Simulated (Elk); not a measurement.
## ZnS: convergence and level of theory in optics

Aim: to see which settings the spectrum of ZnS depends on, and what each costs. The cell comes from an older database entry, whose edges can differ from later determinations, mostly by under a per cent.

Program: Elk 11.2.3 (patched build). Level of theory: DFT, PBE, all-electron APW+lo, Dirac cores, scalar-relativistic bands, independent-particle optical response without local fields. Results are calculated unless marked as measured.

The database entry behind the starting cell differs from later determinations by our own check (about 0.1 % short), so it need not match the best structure at ambient conditions.

### 1. Starting point

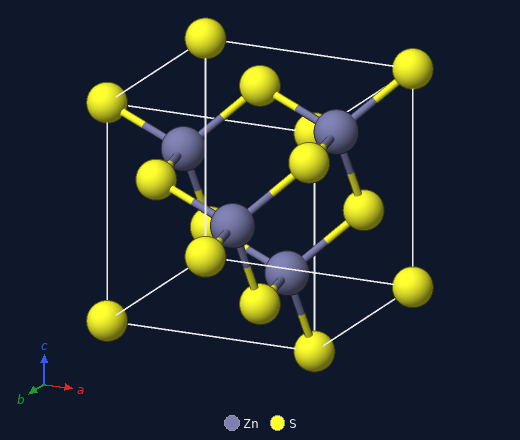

The starting structure, seen from a free direction (zinc blue, sulfur yellow). This picture shows the conventional cell, with its axes. Bonds to atoms that aren't drawn are left out. Some periodic images of atoms are drawn too.

### 2. Ground state

The self-consistent density comes first; it also tells whether there is a gap, which decides the occupations and the need for a Drude term.

This step: DFT, PBE, all-electron APW+lo, Dirac cores, scalar-relativistic bands, ground state (Elk 11.2.3 (patched build)).

The input, elk.in:

```
tasks
  0
  120

xctype
  20

nempty
  12

lorbcnd
  .true.

rgkmax
  7.0

swidth
  0.0018375

maxscl
  100

epsengy
  1e-05

sppath
  './'

avec
  0.000000000000 5.106039988739 5.106039988739
  5.106039988739 0.000000000000 5.106039988739
  5.106039988739 5.106039988739 0.000000000000

atoms
  2
  'Zn.in'
  1
  0.750000000000 0.750000000000 0.750000000000   0.000 0.000 0.000
  'S.in'
  1
  0.000000000000 0.000000000000 0.000000000000   0.000 0.000 0.000

ngridk
  11 11 11
```

On the command line:

```console
$ OMP_NUM_THREADS=4 elk
```

Numbers of over 12 decimals in the logs are rounded to 6 here.

The program printed:

```text
┌─────────────────────────┐
│ Elk code version 11.2.3 │
└─────────────────────────┘

All units are atomic (Hartree, Bohr, etc.)

┌─────────────────────────────────────────────────┐
│ Ground-state run starting from atomic densities │
└─────────────────────────────────────────────────┘

Lattice vectors :
   0.000000000       5.106039989       5.106039989
   5.106039989       0.000000000       5.106039989
   5.106039989       5.106039989       0.000000000

Reciprocal lattice vectors :
 -0.6152698883      0.6152698883      0.6152698883
[...]
species : 1 (Zn)
   atom 1                    :    28.72708664     (  0.1650739348E-03)
  species : 2 (S)
   atom 1                    :    14.25032885     (  0.1456456761E-03)
 total in muffin-tins        :    42.97741549
 total calculated charge     :    46.00004182
 total charge                :    46.00000000
 error                       :   0.4182293267E-04

┌──────────────────────────────┐
│ Self-consistent loop stopped │
└──────────────────────────────┘

Warning : core states of species 1 leak from the muffin-tin :   0.1650739348E-03

Warning : core states of species 2 leak from the muffin-tin :   0.1456456761E-03

Wrote STATE.OUT
[key lines of the parts left out:]
total energy                :     -2195.3665161443
```

Wall time 15 s (4 threads of Intel Xeon Platinum 8488C (Sapphire Rapids), shared host); peak memory 0.12 GiB.

Read-outs, printed or worked out from the files:

* total energy: -2195 Ha
* Fermi energy: 4.335 eV
* DOS at the Fermi level: 2.01e-9 states/eV/cell
* gap on the k-mesh: 2.104 eV
* direct gap on the mesh: 2.104 eV

There is a gap, 2.10 eV on this mesh (points off the mesh can give less), so no carriers' term is needed.

### 3. Independent particles

The spectrum is a sum over vertical transitions between filled and empty bands at the fixed density, so many empty bands are needed.

This step: DFT, PBE, all-electron APW+lo, Dirac cores, scalar-relativistic bands, independent-particle optical response without local fields (Elk 11.2.3 (patched build)).

Edit elk.in of step 2 so:

```diff
@@ -1,4 +1,6 @@
 tasks
-  0
-  120
+  121
+
+optcomp
+  1 1
 
@@ -17,9 +19,7 @@
 swidth
-  0.0018375
+  0.0055124
 
-maxscl
-  100
-
-epsengy
-  1e-05
+wplot
+  400 100 0
+  0.0 0.51449
```

On the command line:

```console
$ OMP_NUM_THREADS=4 elk
```

The program printed:

```text
┌─────────────────────────────────┐
│ Elk code version 11.2.3 started │
└─────────────────────────────────┘

Info(readinput): the functional depends on the density's gradient
 muffin-tin radial points multiplied by    2.00000
 (not where nrmtscf is given)

┌────────────────────┐
│ Current task : 121 │
└────────────────────┘
Info(checkmt): changed muffin-tin radius of species 1 (Zn) from   2.4000 to   2.2810
Info(checkmt): changed muffin-tin radius of species 2 (S) from   2.2000 to   2.0909

Info(findsymcrys): atomic basis shift (lattice) :
  0.2500000000      0.2500000000      0.2500000000
See GEOMETRY.OUT for new atomic positions

Info(dielectric):
 dielectric tensor written to EPSILON_ij.OUT
 optical conductivity written to SIGMA_ij.OUT
 for components
  i = 1, j = 1

┌──────────────────┐
│ Elk code stopped │
└──────────────────┘
```

The job ended after 1.6 s (4 threads; peak memory 0.04 GiB).

Read-outs, printed or worked out from the files:

| Item | Value |
| --- | --- |
| electronic dielectric constant ε∞, mean over x, y and z (by symmetry where fewer were run) | 6.166 |
| main peak of Im epsilon, first axis | 5.940 eV |

The Im ε, E ∥ x has structure finer than the step of the table below, so its rows give means over 1 eV, whole bins alone (the curve runs from 0 to 14.0 eV). Peaks (eV: height): 4.7: 6.83, 5.9: 13.0, 7.5: 8.80.

Values under the direct gap are tails of Lorentzian lines. Im ε, E ∥ x against photon energy; means over each step:

```csv
photon energy (eV),"Im ε, E ∥ x"
1,0.0660
2,0.384
3,1.41
4,3.68
5,6.08
6,11.2
7,7.48
8,7.00
9,3.88
10,2.57
11,2.07
12,1.54
13,1.12
```

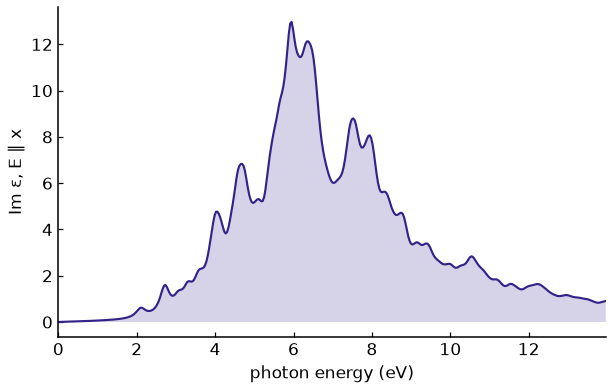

Im ε, E ∥ x against photon energy.

### 4. Scissors of 0.25 eV

A scissors shift moves all empty bands up rigidly, as a cheap stand-in for the quasiparticle correction.

Edit elk.in of step 3 so:

```diff
@@ -25,2 +25,5 @@
 
+scissor
+  0.009187
+
 sppath
```

On the command line:

```console
$ OMP_NUM_THREADS=4 elk
```

The program printed:

```text
┌─────────────────────────────────┐
│ Elk code version 11.2.3 started │
└─────────────────────────────────┘

Info(readinput): the functional depends on the density's gradient
 muffin-tin radial points multiplied by    2.00000
 (not where nrmtscf is given)

┌────────────────────┐
│ Current task : 121 │
└────────────────────┘
Info(checkmt): changed muffin-tin radius of species 1 (Zn) from   2.4000 to   2.2810
Info(checkmt): changed muffin-tin radius of species 2 (S) from   2.2000 to   2.0909

Info(findsymcrys): atomic basis shift (lattice) :
  0.2500000000      0.2500000000      0.2500000000
See GEOMETRY.OUT for new atomic positions

Info(dielectric):
 dielectric tensor written to EPSILON_ij.OUT
 optical conductivity written to SIGMA_ij.OUT
 for components
  i = 1, j = 1

┌──────────────────┐
│ Elk code stopped │
└──────────────────┘
```

It took 1.7 s on 4 threads; peak memory 0.03 GiB; 6.7 s of CPU time.

This step gave:

```
electronic dielectric constant ε∞, mean over x, y and z (by symmetry where fewer were run) : 5.954
main peak of Im epsilon, first axis                                                        : 6.190 eV
```

The Im ε has structure finer than the step of the table below, so its rows give means over 1 eV, whole bins alone (the curve runs from 0 to 14.0 eV). Peaks (eV: height): base run 4.7: 6.83, 5.9: 13.0, 7.5: 8.80; scissors of 0.25 eV 4.9: 6.84, 6.2: 13.0, 7.8: 8.80.

The runs together. The Im ε by photon energy; means over each step:

```csv
photon energy (eV),base run,scissors of 0.25 eV
1,0.0660,0.0531
2,0.384,0.281
3,1.41,1.10
4,3.68,3.00
5,6.08,5.49
6,11.2,9.97
7,7.48,8.53
8,7.00,7.57
9,3.88,4.41
10,2.57,2.76
11,2.07,2.31
12,1.54,1.56
13,1.12,1.24
```

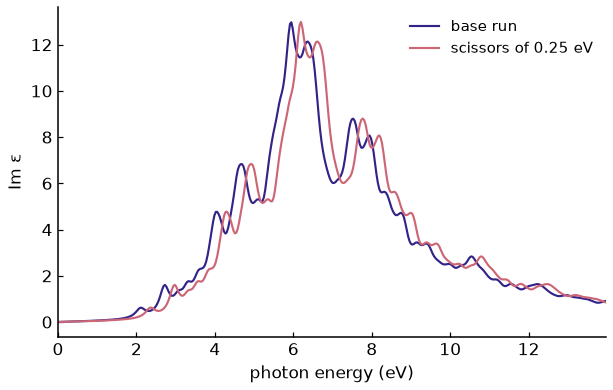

Im ε against photon energy.

ε∞ goes from 6.17 to 5.95 and the main peak goes from 5.94 to 6.19 eV, at about the same cost with the bands' step included (this step alone took 1.7 s, against 1.6 s).

### 5. Scissors of 0.5 eV

The gap is opened by hand; the transitions move up and the static response falls.

Edit elk.in of step 4 so:

```diff
@@ -26,3 +26,3 @@
 scissor
-  0.009187
+  0.018375
```

On the command line:

```console
$ OMP_NUM_THREADS=4 elk
```

The program printed:

```text
┌─────────────────────────────────┐
│ Elk code version 11.2.3 started │
└─────────────────────────────────┘

Info(readinput): the functional depends on the density's gradient
 muffin-tin radial points multiplied by    2.00000
 (not where nrmtscf is given)

┌────────────────────┐
│ Current task : 121 │
└────────────────────┘
Info(checkmt): changed muffin-tin radius of species 1 (Zn) from   2.4000 to   2.2810
Info(checkmt): changed muffin-tin radius of species 2 (S) from   2.2000 to   2.0909

Info(findsymcrys): atomic basis shift (lattice) :
  0.2500000000      0.2500000000      0.2500000000
See GEOMETRY.OUT for new atomic positions

Info(dielectric):
 dielectric tensor written to EPSILON_ij.OUT
 optical conductivity written to SIGMA_ij.OUT
 for components
  i = 1, j = 1

┌──────────────────┐
│ Elk code stopped │
└──────────────────┘
```

Elapsed: 1.8 s, on 4 threads; peak memory 0.03 GiB; 6.7 s of CPU time.

Numbers from this step:

| Quantity | Value |
| --- | --- |
| electronic dielectric constant ε∞, mean over x, y and z (by symmetry where fewer were run) | 5.761 |
| main peak of Im epsilon, first axis | 6.440 eV |

The Im ε has structure finer than the step of the table below, so its rows give means over 1 eV, whole bins alone (the curve runs from 0 to 14.0 eV). Peaks (eV: height): base run 4.7: 6.83, 5.9: 13.0, 7.5: 8.80; scissors of 0.5 eV 5.2: 6.84, 6.4: 13.0, 8.0: 8.80.

The runs together. Im ε against photon energy; means over each step:

```csv
photon energy (eV),base run,scissors of 0.5 eV
1,0.0660,0.0441
2,0.384,0.165
3,1.41,0.895
4,3.68,2.24
5,6.08,5.28
6,11.2,8.36
7,7.48,9.92
8,7.00,7.49
9,3.88,5.19
10,2.57,3.01
11,2.07,2.45
12,1.54,1.62
13,1.12,1.37
```

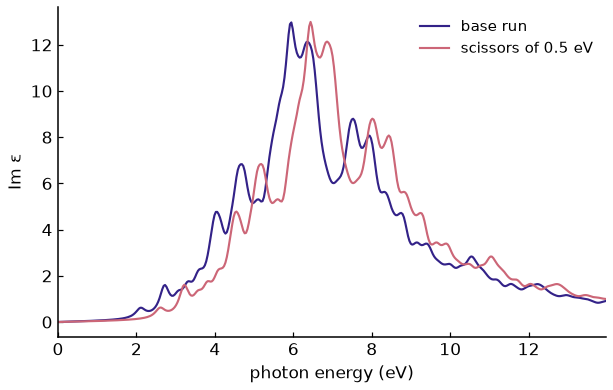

Im ε, plotted against photon energy.

ε∞ goes from 6.17 to 5.76 and the main peak goes from 5.94 to 6.44 eV, at about the same cost with the bands' step included (this step alone took 1.8 s, against 1.6 s).

### 6. Scissors of 0.75 eV

Edit elk.in of step 5 so:

```diff
@@ -26,3 +26,3 @@
 scissor
-  0.018375
+  0.027562
```

On the command line:

```console
$ OMP_NUM_THREADS=4 elk
```

The program printed:

```text
┌─────────────────────────────────┐
│ Elk code version 11.2.3 started │
└─────────────────────────────────┘

Info(readinput): the functional depends on the density's gradient
 muffin-tin radial points multiplied by    2.00000
 (not where nrmtscf is given)

┌────────────────────┐
│ Current task : 121 │
└────────────────────┘
Info(checkmt): changed muffin-tin radius of species 1 (Zn) from   2.4000 to   2.2810
Info(checkmt): changed muffin-tin radius of species 2 (S) from   2.2000 to   2.0909

Info(findsymcrys): atomic basis shift (lattice) :
  0.2500000000      0.2500000000      0.2500000000
See GEOMETRY.OUT for new atomic positions

Info(dielectric):
 dielectric tensor written to EPSILON_ij.OUT
 optical conductivity written to SIGMA_ij.OUT
 for components
  i = 1, j = 1

┌──────────────────┐
│ Elk code stopped │
└──────────────────┘
```

Elapsed: 1.6 s, on 4 threads; peak memory 0.04 GiB.

Read-outs, printed or worked out from the files:

- electronic dielectric constant ε∞, mean over x, y and z (by symmetry where fewer were run): 5.584
- main peak of Im epsilon, first axis: 6.690 eV

The Im ε has structure finer than the step of the table below, so its rows give means over 1 eV, whole bins alone (the curve runs from 0 to 14.0 eV). Peaks (eV: height): base run 4.7: 6.83, 5.9: 13.0, 7.5: 8.80; scissors of 0.75 eV 5.4: 6.84, 6.7: 13.0, 8.3: 8.80.

The runs together. Im ε against photon energy; means over each step:

```csv
photon energy (eV),base run,scissors of 0.75 eV
1,0.0660,0.0374
2,0.384,0.110
3,1.41,0.657
4,3.68,1.68
5,6.08,4.76
6,11.2,6.77
7,7.48,11.3
8,7.00,7.18
9,3.88,6.12
10,2.57,3.41
11,2.07,2.53
12,1.54,1.80
13,1.12,1.45
```

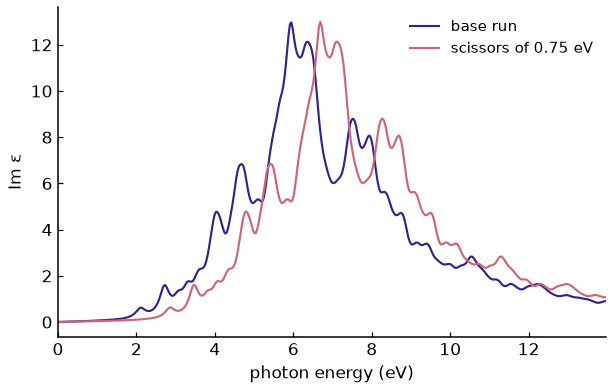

Im ε against photon energy.

ε∞ goes from 6.17 to 5.58 and the main peak goes from 5.94 to 6.69 eV, at about the same cost with the bands' step included (this step alone took 1.6 s, against 1.6 s).

### 7. Scissors of 1 eV

Edit elk.in of step 6 so:

```diff
@@ -26,3 +26,3 @@
 scissor
-  0.027562
+  0.036749
```

On the command line:

```console
$ OMP_NUM_THREADS=4 elk
```

The program printed:

```text
┌─────────────────────────────────┐
│ Elk code version 11.2.3 started │
└─────────────────────────────────┘

Info(readinput): the functional depends on the density's gradient
 muffin-tin radial points multiplied by    2.00000
 (not where nrmtscf is given)

┌────────────────────┐
│ Current task : 121 │
└────────────────────┘
Info(checkmt): changed muffin-tin radius of species 1 (Zn) from   2.4000 to   2.2810
Info(checkmt): changed muffin-tin radius of species 2 (S) from   2.2000 to   2.0909

Info(findsymcrys): atomic basis shift (lattice) :
  0.2500000000      0.2500000000      0.2500000000
See GEOMETRY.OUT for new atomic positions

Info(dielectric):
 dielectric tensor written to EPSILON_ij.OUT
 optical conductivity written to SIGMA_ij.OUT
 for components
  i = 1, j = 1

┌──────────────────┐
│ Elk code stopped │
└──────────────────┘
```

Wall time 1.6 s (4 threads); peak memory 0.04 GiB.

This step gave:

- electronic dielectric constant ε∞, mean over x, y and z (by symmetry where fewer were run): 5.422
- main peak of Im epsilon, first axis: 6.939 eV

The Im ε has structure finer than the step of the table below, so its rows give means over 1 eV, whole bins alone (the curve runs from 0 to 14.0 eV). Peaks (eV: height): base run 4.7: 6.83, 5.9: 13.0, 7.5: 8.80; scissors of 1 eV 5.7: 6.84, 6.9: 13.0, 8.5: 8.79.

The runs together. The Im ε by photon energy; means over each step:

```csv
photon energy (eV),base run,scissors of 1 eV
1,0.0660,0.0322
2,0.384,0.0856
3,1.41,0.397
4,3.68,1.42
5,6.08,3.69
6,11.2,6.09
7,7.48,11.2
8,7.00,7.48
9,3.88,7.00
10,2.57,3.89
11,2.07,2.57
12,1.54,2.07
13,1.12,1.54
```

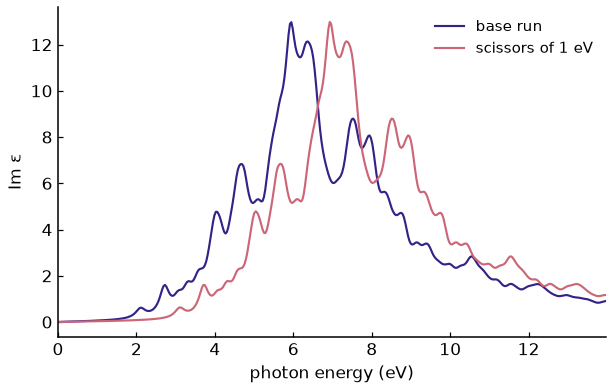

Im ε, plotted against photon energy.

ε∞ goes from 6.17 to 5.42 and the main peak goes from 5.94 to 6.94 eV, at about the same cost with the bands' step included (this step alone took 1.6 s, against 1.6 s).

### 8. Scissors of 1.5 eV

Edit elk.in of step 7 so:

```diff
@@ -26,3 +26,3 @@
 scissor
-  0.036749
+  0.055124
```

On the command line:

```console
$ OMP_NUM_THREADS=4 elk
```

The program printed:

```text
┌─────────────────────────────────┐
│ Elk code version 11.2.3 started │
└─────────────────────────────────┘

Info(readinput): the functional depends on the density's gradient
 muffin-tin radial points multiplied by    2.00000
 (not where nrmtscf is given)

┌────────────────────┐
│ Current task : 121 │
└────────────────────┘
Info(checkmt): changed muffin-tin radius of species 1 (Zn) from   2.4000 to   2.2810
Info(checkmt): changed muffin-tin radius of species 2 (S) from   2.2000 to   2.0909

Info(findsymcrys): atomic basis shift (lattice) :
  0.2500000000      0.2500000000      0.2500000000
See GEOMETRY.OUT for new atomic positions

Info(dielectric):
 dielectric tensor written to EPSILON_ij.OUT
 optical conductivity written to SIGMA_ij.OUT
 for components
  i = 1, j = 1

┌──────────────────┐
│ Elk code stopped │
└──────────────────┘
```

Run time: 1.6 s. Hardware: 4 threads; peak memory 0.04 GiB; 6.4 s of CPU time.

Read-outs, printed or worked out from the files:

- electronic dielectric constant ε∞, mean over x, y and z (by symmetry where fewer were run): 5.132
- main peak of Im epsilon, first axis: 7.439 eV

The Im ε has structure finer than the step of the table below, so its rows give means over 1 eV, whole bins alone (the curve runs from 0 to 14.0 eV). Peaks (eV: height): base run 4.7: 6.83, 5.9: 13.0, 7.5: 8.80; scissors of 1.5 eV 6.2: 6.84, 7.5: 13.0, 9.0: 8.80.

The runs together. Table of Im ε by photon energy; means over each step:

```csv
photon energy (eV),base run,scissors of 1.5 eV
1,0.0660,0.0247
2,0.384,0.0599
3,1.41,0.175
4,3.68,0.903
5,6.08,2.25
6,11.2,5.29
7,7.48,8.36
8,7.00,9.92
9,3.88,7.49
10,2.57,5.19
11,2.07,3.01
12,1.54,2.45
13,1.12,1.62
```

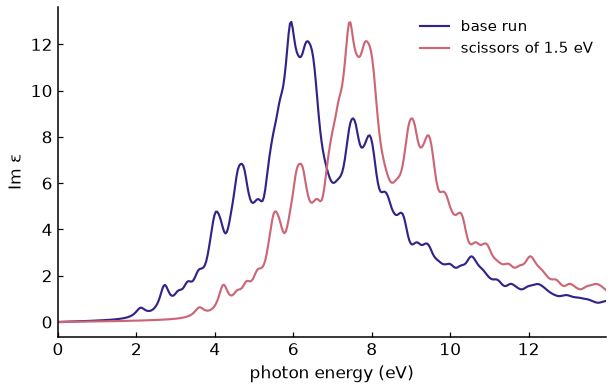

Im ε against photon energy.

ε∞ goes from 6.17 to 5.13 and the main peak goes from 5.94 to 7.44 eV, at about the same cost with the bands' step included (this step alone took 1.6 s, against 1.6 s).

### 9. Scissors of 2 eV

Edit elk.in of step 8 so:

```diff
@@ -26,3 +26,3 @@
 scissor
-  0.055124
+  0.073499
```

On the command line:

```console
$ OMP_NUM_THREADS=4 elk
```

The program printed:

```text
┌─────────────────────────────────┐
│ Elk code version 11.2.3 started │
└─────────────────────────────────┘

Info(readinput): the functional depends on the density's gradient
 muffin-tin radial points multiplied by    2.00000
 (not where nrmtscf is given)

┌────────────────────┐
│ Current task : 121 │
└────────────────────┘
Info(checkmt): changed muffin-tin radius of species 1 (Zn) from   2.4000 to   2.2810
Info(checkmt): changed muffin-tin radius of species 2 (S) from   2.2000 to   2.0909

Info(findsymcrys): atomic basis shift (lattice) :
  0.2500000000      0.2500000000      0.2500000000
See GEOMETRY.OUT for new atomic positions

Info(dielectric):
 dielectric tensor written to EPSILON_ij.OUT
 optical conductivity written to SIGMA_ij.OUT
 for components
  i = 1, j = 1

┌──────────────────┐
│ Elk code stopped │
└──────────────────┘
```

Elapsed: 1.6 s, on 4 threads; peak memory 0.04 GiB; 6.4 s of CPU time.

Read-outs, printed or worked out from the files:

| Property | Result |
| --- | --- |
| electronic dielectric constant ε∞, mean over x, y and z (by symmetry where fewer were run) | 4.880 |
| main peak of Im epsilon, first axis | 7.940 eV |

The runs together. Im ε against photon energy; read off at these points:

```csv
photon energy (eV),base run,scissors of 2 eV
0.00,0,0
0.50,0.0278,0.00934
1.00,0.0622,0.0193
1.50,0.122,0.0306
2.00,0.455,0.0445
2.50,0.697,0.0629
3.00,1.24,0.0907
3.50,1.96,0.145
4.00,4.66,0.475
4.50,5.68,0.714
4.69,6.83,1.57
5.00,5.17,1.25
5.50,8.24,1.97
6.00,12.5,4.67
6.50,11.5,5.69
7.00,6.02,5.18
7.50,8.77,8.25
8.00,7.80,12.5
8.50,4.96,11.5
9.00,3.38,6.03
9.50,3.16,8.78
10.00,2.50,7.81
10.50,2.80,4.96
11.00,1.92,3.39
11.50,1.62,3.16
12.00,1.55,2.51
12.50,1.34,2.80
13.00,1.15,1.92
13.50,0.983,1.63
```

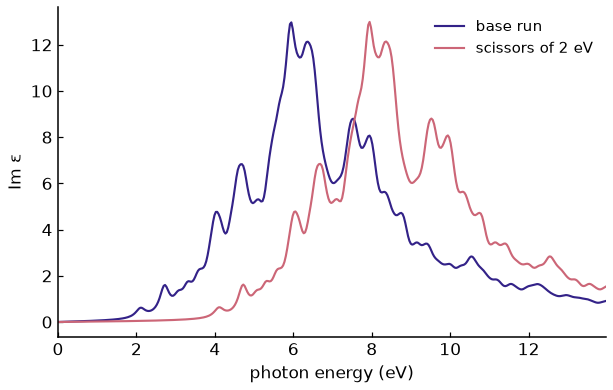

Im ε against photon energy.

ε∞ goes from 6.17 to 4.88 and the main peak goes from 5.94 to 7.94 eV, at about the same cost with the bands' step included (this step alone took 1.6 s, against 1.6 s).

[end of part 1 of 2]

[Machine, clock and banner lines and Python warnings are left out of the logs.]

[Logs are printed without paths, hosts, clocks, repeated set-up lines and the standing remarks that a program may print on its own settings, such as how far it seeks lower states.]

[Hosts, paths, dates, database ids (printed as entryN), source tags and the programs' standing remarks are cut or masked in the printed files.]
